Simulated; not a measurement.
# C3H3NO: single points with varied inputs

How do the results and run time of C3H3NO respond when the settings are drawn wide?

Method: the settings change from run to run; program: unnamed code, Gaussian basis.

### Step 1. The relaxed structure

The geometry comes from an earlier relaxation with PBE0-D4 in a triple-zeta def2 set; it is a stationary point, not always the lowest conformer.

SMILES `NC=C=C=O`, 8 atoms, charge 0, spin multiplicity 1.

Atoms are counted from 1 here; the program's logs count them from 0.

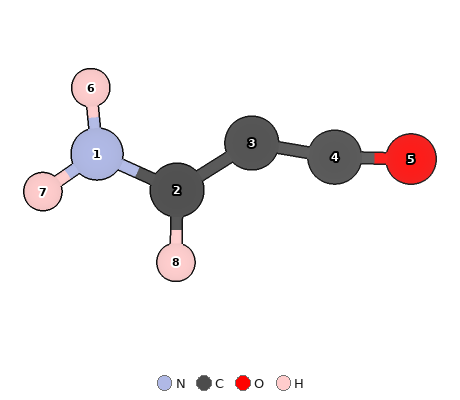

The structure; nitrogen light blue, carbon dark grey, oxygen red, hydrogen pink; atoms are numbered from 1 in the order of the file.

### Step 2. B97/def2-mTZVPP

Input file in.yaml:

```yaml
crystal:
  periodic: [false, false, false]
  atoms:
    - {symbol: N, position_ang: [0.355653, -0.173223, 1.496802]}
    - {symbol: C, position_ang: [0.140511, -0.396220, 0.194987]}
    - {symbol: C, position_ang: [-0.250532, 0.549098, -0.676562]}
    - {symbol: C, position_ang: [-0.528356, 0.650642, -1.926383]}
    - {symbol: O, position_ang: [-0.810404, 0.903079, -3.029852]}
    - {symbol: H, position_ang: [0.222783, 0.751898, 1.869339]}
    - {symbol: H, position_ang: [0.647342, -0.908756, 2.113228]}
    - {symbol: H, position_ang: [0.315201, -1.433615, -0.097359]}
basis:
  gaussian: {orbitals: def2-mTZVPP}
hamiltonian: {xc: {name: B97}}
```

On the command line:

```sh
$ dft run in.yaml --threads 2 --pin off --events-out ev --progress --plain --max-ram 4352MiB
```

The program printed:

```text
Functional definition: B97
  name "B97"
  cite "Becke, J. Chem. Phys. 107, 8554 (1997) doi:10.1063/1.475007"
  parameter cx = 0.1943
  parameter cx0 = 0.8094
  parameter cx1 = 0.5073
  parameter cx2 = 0.7481
  parameter css0 = 0.1737
  parameter css1 = 2.3487
  parameter css2 = -2.4868
  parameter cos0 = 0.9454
  parameter cos1 = 0.7471
  parameter cos2 = -4.5961
  exchange = spin_sum(e_x_unif_s*poly(b97_u_x, cx0, cx1, cx2)) + cx*exact_x
  correlation = spin_sum(e_c_pw_same_spin*poly(b97_u_same, css0, css1, css2))
      + integral(e_c_pw_opposite_spin*poly(b97_u_opposite, cos0, cos1, cos2))
1031 factors; their error is unknown
mean field evaluation 1: about -6687.5746 eV, gradient 6.1e1 eV
mean field evaluation 2: about -6684.6833 eV, gradient 7.1e1 eV
mean field evaluation 4: about -6695.2129 eV, gradient 6.5e0 eV
mean field evaluation 8: about -6695.2942 eV, gradient 2.4e-1 eV
mean field evaluation 16: about -6695.3049 eV, gradient 9.7e-5 eV
mean field -6695.30494929 eV, -246.0479186459 hartree, gradient 2.6e-5 eV, S^2 0.000000; 0 other end points of the search recorded, 0 dependent functions left out
reference -6695.30496755 eV, -246.0479193167 hartree; 18, 18 occupied and 102, 102 virtual orbitals, 1031 factors
Total energy: -6695.30496755 eV, -246.0479193167 hartree
```

It took 3.4 s on 2 threads of Arm Neoverse V1, shared host.

### Step 3. SVWN5/x2c-TZVPPall

Set apart from the defaults: high accuracy.

Changes to in.yaml since step 2:

```diff
@@ -12,3 +12,5 @@
 basis:
-  gaussian: {orbitals: def2-mTZVPP}
-hamiltonian: {xc: {name: B97}}
+  gaussian: {orbitals: x2c-TZVPPall}
+hamiltonian: {xc: {name: SVWN5}}
+accuracy: high
+output: {forces: true}
```

Launched as before.

The program printed, cut to the lines that bear on the results:

```text
Functional definition: SVWN5
  name "SVWN5"
  cite "Dirac, Proc. Camb. Phil. Soc. 26, 376 (1930) doi:10.1017/S0305004100016108"
  cite "Slater, Phys. Rev. 81, 385 (1951) doi:10.1103/PhysRev.81.385"
  cite "Vosko, Wilk & Nusair, Can. J. Phys. 58, 1200 (1980) doi:10.1139/p80-159"
[...]
3336 factors; integrals over basis functions are off by at most 3.9e-8 eV
[...]
mean field -6646.24969488 eV, -244.2451712970 hartree, gradient 4.0e-8 eV, S^2 0.000000; 0 other end points of the search recorded, 0 dependent functions left out
[...]
reference -6646.24969806 eV, -244.2451714140 hartree; 18, 18 occupied and 179, 179 virtual orbitals, 3336 factors
Total energy: -6646.24969806 eV, -244.2451714140 hartree
Relativity: scalar
Atom 0 at     0.355653    -0.173223     1.496802 Å, force    -0.086801    -0.124498    -0.562566 eV/Å
Atom 1 at     0.140511    -0.396220     0.194987 Å, force    -0.042593     0.351960     0.176242 eV/Å
Atom 2 at    -0.250532     0.549098    -0.676562 Å, force     0.033991    -0.094782     0.063438 eV/Å
Atom 3 at    -0.528356     0.650642    -1.926383 Å, force     0.123332    -0.056247     0.542581 eV/Å
Atom 4 at    -0.810404     0.903079    -3.029852 Å, force    -0.150928     0.123300    -0.603759 eV/Å
Atom 5 at     0.222783     0.751898     1.869339 Å, force    -0.080891     0.506618     0.164385 eV/Å
Atom 6 at     0.647342    -0.908756     2.113228 Å, force     0.150587    -0.386898     0.310202 eV/Å
Atom 7 at     0.315201    -1.433615    -0.097359 Å, force     0.053304    -0.319453    -0.090523 eV/Å
Dipole moment:     0.307345    -0.475309     0.981080 e Å
```

Run time: 13 s. Hardware: 2 threads of Arm Neoverse V1, shared host; peak memory 0.81 GiB.

Largest force 0.634 eV/Å, dipole 5.44 D.

### Step 4. CCSD(T)/STO-3G

This run has a grid of angular degree 23.

Changes to in.yaml since step 3:

```diff
@@ -12,5 +12,4 @@
 basis:
-  gaussian: {orbitals: x2c-TZVPPall}
-hamiltonian: {xc: {name: SVWN5}}
-accuracy: high
-output: {forces: true}
+  gaussian: {orbitals: STO-3G, final_grid: {core_spheres: 8, valence_spheres: 7, degree: 23}}
+hamiltonian: {xc: {name: HF}}
+correlation: {method: ccsd_t}
```

Same command.

The program printed, cut to the lines that bear on the results:

```text
Functional definition: HF
  name "HF"
  cite "Fock, Z. Phys. 61, 126 (1930) doi:10.1007/BF01340294"
  parent pbe
[...]
391 factors; integrals over basis functions are off by at most 3.0e-5 eV
[...]
mean field -6568.27312298 eV, -241.3795851340 hartree, gradient 1.3e-6 eV, S^2 0.000000; 0 other end points of the search recorded, 0 dependent functions left out; unrestricted orbitals would lower it
5 core orbitals not correlated: weight in the atoms' cores, before any rotation towards them, 1.000 or more for the frozen orbitals, at most 0.000 for the correlated occupied ones
reference -6568.27312298 eV, -241.3795851340 hartree; 13, 13 occupied and 10, 10 virtual orbitals, 391 factors
second order -8.35590595 eV of doubles, -0.00000000 eV of singles
cycle   1  -8.41061267 eV  change   -5.5e-2 eV  update   1.4e-1
[...]
cycle  11  -9.11147381 eV  change    2.4e-6 eV  update   1.4e-5
perturbative correction -0.54509503 eV, -0.0200318730 hartree
Total energy: -6577.92969182 eV, -241.7344574934 hartree
```

It took 0.3 s on 2 threads of Arm Neoverse V1, shared host.

T1 0.018.

### Step 5. BHLYP/aug-cc-pVTZ

Options: a point charge of 0.50 e beside it, D3(BJ) with three-body dispersion, relativity set to none.

Changes to in.yaml since step 4:

```diff
@@ -12,4 +12,3 @@
 basis:
-  gaussian: {orbitals: STO-3G, final_grid: {core_spheres: 8, valence_spheres: 7, degree: 23}}
-hamiltonian: {xc: {name: HF}}
-correlation: {method: ccsd_t}
+  gaussian: {orbitals: aug-cc-pVTZ, point_charges: [{charge: 0.50, position_ang: [5.279, -0.067, -0.095]}]}
+hamiltonian: {xc: {name: BHLYP}, dispersion: d3bjatm, pseudopotentials: {relativity: none}}
```

The command is unchanged.

The program printed:

```text
Functional definition: BHLYP
  name "BHLYP"
  cite "Becke, J. Chem. Phys. 98, 1372 (1993) doi:10.1063/1.464304"
  cite "Becke, Phys. Rev. A 38, 3098 (1988) doi:10.1103/PhysRevA.38.3098"
  cite "Lee, Yang & Parr, Phys. Rev. B 37, 785 (1988) doi:10.1103/PhysRevB.37.785"
  parameter a = 0.5
  exchange = (1 - a)*b88_x + a*exact_x
  correlation = lyp_c
1335 factors; their error is unknown
mean field evaluation 1: about -6687.8052 eV, gradient 5.5e1 eV
mean field evaluation 2: about -6689.1430 eV, gradient 4.9e1 eV
mean field evaluation 4: about -6693.6371 eV, gradient 2.6e0 eV
mean field evaluation 8: about -6693.6543 eV, gradient 1.4e-1 eV
mean field evaluation 16: about -6693.6576 eV, gradient 4.0e-4 eV
mean field -6693.65762795 eV, -245.9873807030 hartree, gradient 6.9e-5 eV, S^2 0.000000; 0 other end points of the search recorded, 0 dependent functions left out
reference -6693.65782984 eV, -245.9873881225 hartree; 18, 18 occupied and 281, 281 virtual orbitals, 1335 factors
Total energy: -6693.83765896 eV, -245.9939967208 hartree
```

Run time: 6 s. Hardware: 2 threads of Arm Neoverse V1, shared host; peak memory 0.57 GiB.

### Step 6. B3LYP/ANO-RCC-VTZP

Set apart from the defaults: atoms shaken by 0.15 Å, D4 dispersion.

Input file in.yaml:

```yaml
crystal:
  periodic: [false, false, false]
  atoms:
    - {symbol: N, position_ang: [0.374664, -0.033775, 1.522397]}
    - {symbol: C, position_ang: [0.273100, -0.354716, 0.087470]}
    - {symbol: C, position_ang: [-0.175262, 0.492035, -0.666746]}
    - {symbol: C, position_ang: [-0.603487, 0.872198, -1.742949]}
    - {symbol: O, position_ang: [-0.689783, 1.038008, -2.733175]}
    - {symbol: H, position_ang: [0.024095, 0.433095, 1.929929]}
    - {symbol: H, position_ang: [0.500572, -1.094572, 2.152792]}
    - {symbol: H, position_ang: [0.247276, -1.276801, -0.287424]}
basis:
  gaussian: {orbitals: ANO-RCC-VTZP}
hamiltonian: {xc: {name: B3LYP}, dispersion: d4}
output: {forces: true}
```

Launched as before.

The program printed, cut to the lines that bear on the results:

```text
Functional definition: B3LYP
  name "B3LYP"
  cite "Stephens, Devlin, Chabalowski & Frisch, J. Phys. Chem. 98, 11623 (1994) doi:10.1021/j100096a001"
  cite "Becke, Phys. Rev. A 38, 3098 (1988) doi:10.1103/PhysRevA.38.3098"
  cite "Lee, Yang & Parr, Phys. Rev. B 37, 785 (1988) doi:10.1103/PhysRevB.37.785"
  cite "Vosko, Wilk & Nusair, Can. J. Phys. 58, 1200 (1980) doi:10.1139/p80-159"
[...]
1239 factors; their error is unknown
[...]
mean field -6693.06798860 eV, -245.9657118567 hartree, gradient 1.2e-5 eV, S^2 0.000000; 0 other end points of the search recorded, 0 dependent functions left out
[...]
reference -6693.06830586 eV, -245.9657235157 hartree; 18, 18 occupied and 174, 174 virtual orbitals, 1239 factors
Total energy: -6693.28022402 eV, -245.9735113643 hartree
Relativity: scalar
Atom 0 at     0.374664    -0.033775     1.522397 Å, force    20.870082   -32.761566   -20.978805 eV/Å
Atom 1 at     0.273100    -0.354716     0.087470 Å, force     0.308019     0.593289     8.671108 eV/Å
Atom 2 at    -0.175262     0.492035    -0.666746 Å, force    -1.748974     5.097724     0.347253 eV/Å
Atom 3 at    -0.603487     0.872198    -1.742949 Å, force     3.334334    -4.860190    21.397160 eV/Å
Atom 4 at    -0.689783     1.038008    -2.733175 Å, force    -4.140920     6.061051   -27.709975 eV/Å
Atom 5 at     0.024095     0.433095     1.929929 Å, force   -19.374259    25.800794    20.708936 eV/Å
Atom 6 at     0.500572    -1.094572     2.152792 Å, force    -0.374360     4.466369    -2.343114 eV/Å
Atom 7 at     0.247276    -1.276801    -0.287424 Å, force     1.126078    -4.397470    -0.092563 eV/Å
Dipole moment:    -0.090852    -0.356392     0.294348 e Å
```

It took 10 s on 2 threads of Arm Neoverse V1, shared host; peak memory 0.54 GiB.

Largest force 44.147 eV/Å, dipole 2.26 D.

### Step 7. B3LYP5/ANO-RCC-VTZP

This run has a grid of angular degree 23, finite nuclei, high accuracy.

Input file in.yaml:

```yaml
crystal:
  periodic: [false, false, false]
  atoms:
    - {symbol: N, position_ang: [0.355653, -0.173223, 1.496802]}
    - {symbol: C, position_ang: [0.140511, -0.396220, 0.194987]}
    - {symbol: C, position_ang: [-0.250532, 0.549098, -0.676562]}
    - {symbol: C, position_ang: [-0.528356, 0.650642, -1.926383]}
    - {symbol: O, position_ang: [-0.810404, 0.903079, -3.029852]}
    - {symbol: H, position_ang: [0.222783, 0.751898, 1.869339]}
    - {symbol: H, position_ang: [0.647342, -0.908756, 2.113228]}
    - {symbol: H, position_ang: [0.315201, -1.433615, -0.097359]}
basis:
  gaussian: {orbitals: ANO-RCC-VTZP, final_grid: {core_spheres: 8, valence_spheres: 7, degree: 23}, nuclear_model: gaussian}
hamiltonian: {xc: {name: B3LYP5}}
accuracy: high
```

Launched as before.

The program printed, cut to the lines that bear on the results:

```text
Functional definition: B3LYP5
  name "B3LYP5"
  cite "Stephens, Devlin, Chabalowski & Frisch, J. Phys. Chem. 98, 11623 (1994) doi:10.1021/j100096a001"
  cite "Becke, Phys. Rev. A 38, 3098 (1988) doi:10.1103/PhysRevA.38.3098"
  cite "Lee, Yang & Parr, Phys. Rev. B 37, 785 (1988) doi:10.1103/PhysRevB.37.785"
  cite "Vosko, Wilk & Nusair, Can. J. Phys. 58, 1200 (1980) doi:10.1139/p80-159"
[...]
3560 factors; integrals over basis functions are off by at most 3.2e-9 eV
[...]
mean field -6698.17727705 eV, -246.1534747440 hartree, gradient 1.9e-8 eV, S^2 0.000000; 0 other end points of the search recorded, 0 dependent functions left out
reference -6698.17731949 eV, -246.1534763035 hartree; 18, 18 occupied and 174, 174 virtual orbitals, 3560 factors
Total energy: -6698.17731949 eV, -246.1534763035 hartree
Relativity: scalar
```

Run time: 66 s. Hardware: 2 threads of Arm Neoverse V1, shared host; peak memory 1.1 GiB.

### Step 8. wB97X/aug-cc-pVTZ

Changes to in.yaml since step 7:

```diff
@@ -12,4 +12,4 @@
 basis:
-  gaussian: {orbitals: ANO-RCC-VTZP, final_grid: {core_spheres: 8, valence_spheres: 7, degree: 23}, nuclear_model: gaussian}
-hamiltonian: {xc: {name: B3LYP5}}
-accuracy: high
+  gaussian: {orbitals: aug-cc-pVTZ}
+hamiltonian: {xc: {name: wB97X}}
+output: {forces: true}
```

The command is unchanged.

The program printed, cut to the lines that bear on the results:

```text
Functional definition: wB97X
  name "wB97X"
  cite "Chai & Head-Gordon, J. Chem. Phys. 128, 084106 (2008) doi:10.1063/1.2834918"
  cite "Becke, J. Chem. Phys. 107, 8554 (1997) doi:10.1063/1.475007"
[...]
  # The coefficients of nought are those of the uniform gas.
[...]
      + exact_x_lr(omega)
[...]
      + integral(e_c_pw_opposite_spin*poly(b97_u_opposite, 1, cos1, cos2, cos3, cos4))
1207 factors; their error is unknown
414 factors; integrals over basis functions are off by at most 2.8e-5 eV
[...]
mean field -6695.64736551 eV, -246.0605022099 hartree, gradient 7.2e-5 eV, S^2 0.000000; 0 other end points of the search recorded, 0 dependent functions left out
[...]
reference -6695.64731236 eV, -246.0605002565 hartree; 18, 18 occupied and 281, 281 virtual orbitals, 1207 factors
Total energy: -6695.64731236 eV, -246.0605002565 hartree
Atom 0 at     0.355653    -0.173223     1.496802 Å, force     0.035587     0.039857     0.219862 eV/Å
Atom 1 at     0.140511    -0.396220     0.194987 Å, force    -0.026554    -0.061184    -0.203312 eV/Å
Atom 2 at    -0.250532     0.549098    -0.676562 Å, force     0.017921    -0.061976     0.021025 eV/Å
Atom 3 at    -0.528356     0.650642    -1.926383 Å, force    -0.035547     0.057739    -0.110149 eV/Å
Atom 4 at    -0.810404     0.903079    -3.029852 Å, force     0.041054    -0.055412     0.139731 eV/Å
Atom 5 at     0.222783     0.751898     1.869339 Å, force     0.011372    -0.071321    -0.022897 eV/Å
Atom 6 at     0.647342    -0.908756     2.113228 Å, force    -0.022628     0.060331    -0.044279 eV/Å
Atom 7 at     0.315201    -1.433615    -0.097359 Å, force    -0.021204     0.091967     0.000017 eV/Å
Dipole moment:     0.314432    -0.514337     0.972651 e Å
```

Run time: 19 s. Hardware: 2 threads of Arm Neoverse V1, shared host; peak memory 1.1 GiB.

Largest force 0.226 eV/Å, dipole 5.50 D.

### Step 9. CAM-B3LYP/def2-mTZVPP

Set apart from the defaults: D3(BJ) with three-body dispersion.

Changes to in.yaml since step 8:

```diff
@@ -12,4 +12,4 @@
 basis:
-  gaussian: {orbitals: aug-cc-pVTZ}
-hamiltonian: {xc: {name: wB97X}}
+  gaussian: {orbitals: def2-mTZVPP}
+hamiltonian: {xc: {name: CAM-B3LYP}, dispersion: d3bjatm}
 output: {forces: true}
```

Launched as before.

The program printed, cut to the lines that bear on the results:

```text
Functional definition: CAM-B3LYP
  name "CAM-B3LYP"
  cite "Yanai, Tew & Handy, Chem. Phys. Lett. 393, 51 (2004) doi:10.1016/j.cplett.2004.06.011"
  cite "Iikura, Tsuneda, Yanai & Hirao, J. Chem. Phys. 115, 3540 (2001) doi:10.1063/1.1383587"
  cite "Becke, Phys. Rev. A 38, 3098 (1988) doi:10.1103/PhysRevA.38.3098"
  cite "Lee, Yang & Parr, Phys. Rev. B 37, 785 (1988) doi:10.1103/PhysRevB.37.785"
  cite "Vosko, Wilk & Nusair, Can. J. Phys. 58, 1200 (1980) doi:10.1139/p80-159"
[...]
  # Exact exchange under (alpha + beta erf(omega r))/r, Becke's under what is left of 1/r.
[...]
1031 factors; their error is unknown
285 factors; integrals over basis functions are off by at most 2.4e-5 eV
[...]
mean field -6694.37462065 eV, -246.0137296989 hartree, gradient 3.6e-5 eV, S^2 0.000000; 0 other end points of the search recorded, 0 dependent functions left out
[...]
reference -6694.37472892 eV, -246.0137336776 hartree; 18, 18 occupied and 102, 102 virtual orbitals, 1031 factors
Total energy: -6694.47618219 eV, -246.0174620165 hartree
Atom 0 at     0.355653    -0.173223     1.496802 Å, force    -0.000725     0.017821     0.017308 eV/Å
Atom 1 at     0.140511    -0.396220     0.194987 Å, force    -0.046113     0.036564    -0.190972 eV/Å
Atom 2 at    -0.250532     0.549098    -0.676562 Å, force    -0.005121    -0.163315    -0.204056 eV/Å
Atom 3 at    -0.528356     0.650642    -1.926383 Å, force     0.020995     0.084872     0.197087 eV/Å
Atom 4 at    -0.810404     0.903079    -3.029852 Å, force     0.029379    -0.049965     0.088520 eV/Å
Atom 5 at     0.222783     0.751898     1.869339 Å, force    -0.003493     0.042434     0.030143 eV/Å
Atom 6 at     0.647342    -0.908756     2.113228 Å, force     0.017810    -0.036822     0.046524 eV/Å
Atom 7 at     0.315201    -1.433615    -0.097359 Å, force    -0.012734     0.068410     0.015447 eV/Å
Dipole moment:     0.319844    -0.525864     0.986437 e Å
```

Wall time 2.4 s (2 threads of Arm Neoverse V1, shared host).

Largest force 0.261 eV/Å, dipole 5.58 D.

### Step 10. r2SCANh/cc-pVTZ-DK

Set apart from the defaults: multiplicity 3, atoms shaken by 0.08 Å, the search for lower states set to full.

Input file in.yaml:

```yaml
crystal:
  periodic: [false, false, false]
  atoms:
    - {symbol: N, position_ang: [0.413550, -0.214691, 1.624435]}
    - {symbol: C, position_ang: [0.066660, -0.528795, 0.322290]}
    - {symbol: C, position_ang: [-0.266937, 0.623372, -0.691827]}
    - {symbol: C, position_ang: [-0.535934, 0.608666, -2.129192]}
    - {symbol: O, position_ang: [-0.751135, 0.878119, -3.005675]}
    - {symbol: H, position_ang: [0.280843, 0.768830, 1.891642]}
    - {symbol: H, position_ang: [0.661710, -0.952726, 2.075526]}
    - {symbol: H, position_ang: [0.308885, -1.436887, -0.025401]}
basis:
  gaussian: {orbitals: cc-pVTZ-DK}
magnetization: {spin_polarized: true, initial_magnetization: 2}
hamiltonian: {xc: {name: r2SCANh}}
scf: {lower_state_search: full}
output: {forces: true}
```

Launched as before.

The program printed, cut to the lines that bear on the results:

```text
Functional definition: r2SCANh
  name "r2SCANh"
  cite "Bursch, Neugebauer, Ehlert & Grimme, J. Chem. Phys. 156, 134105 (2022) doi:10.1063/5.0086040"
  cite "Furness, Kaplan, Ning, Perdew & Sun, J. Phys. Chem. Lett. 11, 8208 (2020) doi:10.1021/acs.jpclett.0c02405"
  cite "Furness, Kaplan, Ning, Perdew & Sun, J. Phys. Chem. Lett. 11, 9248 (2020) doi:10.1021/acs.jpclett.0c03077"
  parent r2scan
[...]
1020 factors; their error is unknown
[...]
mean field -6688.70791955 eV, -245.8054822742 hartree, gradient 1.8e-5 eV, S^2 2.012148; 10 other end points of the search recorded, 0 dependent functions left out
[...]
reference -6688.70792852 eV, -245.8054826040 hartree; 19, 17 occupied and 173, 175 virtual orbitals, 1020 factors
Total energy: -6688.70792852 eV, -245.8054826040 hartree
Relativity: scalar
Atom 0 at     0.413550    -0.214691     1.624435 Å, force    -2.282527     6.330434    -5.114956 eV/Å
Atom 1 at     0.066660    -0.528795     0.322290 Å, force    -1.689556     3.806466    -1.222411 eV/Å
Atom 2 at    -0.266937     0.623372    -0.691827 Å, force    -0.094149    -0.540583    -1.739405 eV/Å
Atom 3 at    -0.535934     0.608666    -2.129192 Å, force    11.953381   -14.050821    49.882077 eV/Å
Atom 4 at    -0.751135     0.878119    -3.005675 Å, force   -11.158681    13.713563   -45.695792 eV/Å
Atom 5 at     0.280843     0.768830     1.891642 Å, force     0.326973    -1.420761     0.389977 eV/Å
Atom 6 at     0.661710    -0.952726     2.075526 Å, force     1.982524    -4.657925     4.425581 eV/Å
Atom 7 at     0.308885    -1.436887    -0.025401 Å, force     0.962035    -3.180373    -0.925071 eV/Å
Dipole moment:     0.119825    -0.262339     0.126481 e Å
```

Wall time 67 s (2 threads of Arm Neoverse V1, shared host); peak memory 0.66 GiB.

Largest force 53.184 eV/Å, dipole 1.51 D, ⟨S²⟩ 2.012.

### Step 11. All runs side by side

```csv
level,charge,multiplicity,geometry,functions,energy (eV),time
B97/def2-mTZVPP,0,1,relaxed,120,-6695.305,3.4 s
SVWN5/x2c-TZVPPall,0,1,relaxed,197,-6646.250,13 s
CCSD(T)/STO-3G,0,1,relaxed,28,-6577.930,0.3 s
BHLYP/aug-cc-pVTZ,0,1,"relaxed, point charge",299,-6693.838,6 s
B3LYP/ANO-RCC-VTZP,0,1,shaken,192,-6693.280,10 s
B3LYP5/ANO-RCC-VTZP,0,1,relaxed,192,-6698.177,66 s
wB97X/aug-cc-pVTZ,0,1,relaxed,299,-6695.647,19 s
CAM-B3LYP/def2-mTZVPP,0,1,relaxed,120,-6694.476,2.4 s
r2SCANh/cc-pVTZ-DK,0,3,shaken,192,-6688.708,67 s
```

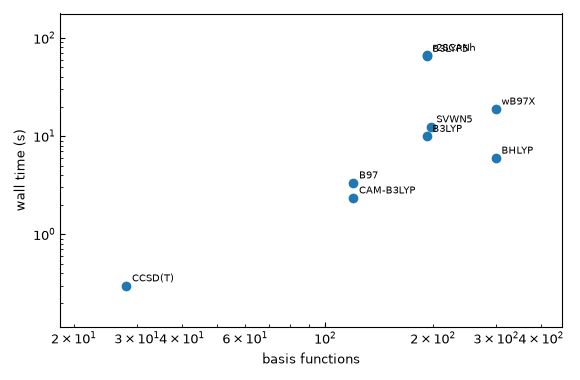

Wall time against the number of basis functions (shared host).

### Step 12. Results

| quantity | value |
| --- | --- |
| runs | 9 |
| quickest | CCSD(T)/STO-3G, 0.3 s |
| slowest | r2SCANh/cc-pVTZ-DK, 67 s |
| spread of total energies, same state and geometry | 120.2 eV |
| dipole, same state and geometry | 5.44 to 5.58 D |

**Reading.** Run time spans a factor of 223, from CCSD(T)/STO-3G to r2SCANh/cc-pVTZ-DK. The jobs differ in tasks and options as well as level. Total energies at one charge and spin differ by 120 eV between levels, so only differences within one level mean anything. At the PBE0-D4/def2-TZVP geometry and in the same state, runs without warnings or point charges leave forces up to 0.63 eV/Å (SVWN5/x2c-TZVPPall), against 44.1 eV/Å where the atoms were moved. At that geometry and state the dipole changes by 3 % between the lowest and highest value.
